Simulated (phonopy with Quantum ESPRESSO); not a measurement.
# Vibrational modes of SiO₂

SiO₂ in the tetragonal space group P4₂/mnm, a = 4.158 Å and c = 2.663 Å. Drawn are two of the zone-centre modes. The arrows give direction and relative size of each atom's displacement. Modes computed with LDA in Quantum ESPRESSO and phonopy from the forces in 1 × 1 × 1 supercells with displaced atoms (6 × 6 × 8 k-points for the unit cell).

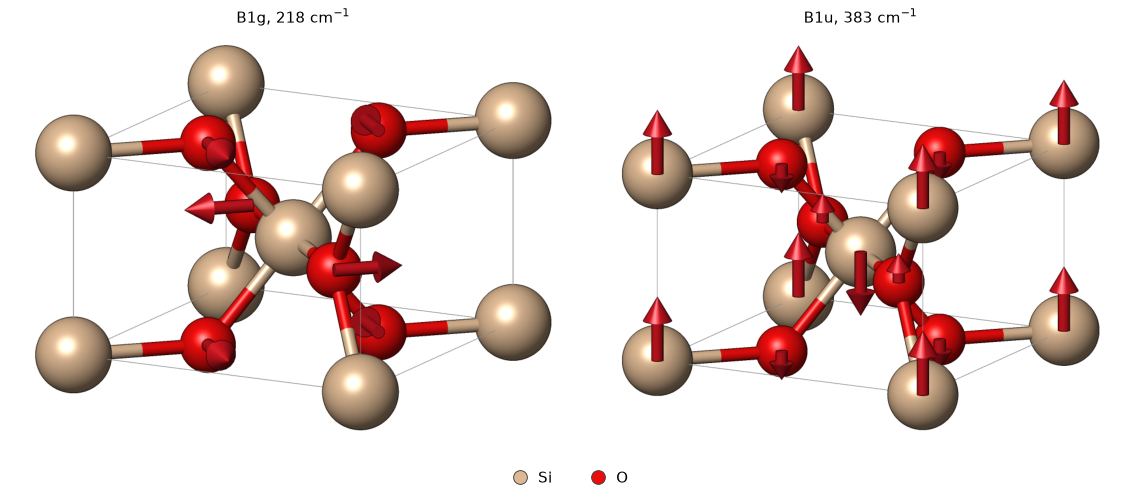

The B1g mode at 218 cm⁻¹: only O atoms move. The B1u mode at 383 cm⁻¹: Si has 81 % of the kinetic energy.

Cost of the run (Quantum ESPRESSO, forces on displaced supercells, LDA, SiO2, 6 atoms, k-mesh 6×6×8, supercell 1×1×1): 71 s of wall time on 4 threads of Arm Neoverse V2, shared host.

[This study's Quantum ESPRESSO runs used version 7.5.]
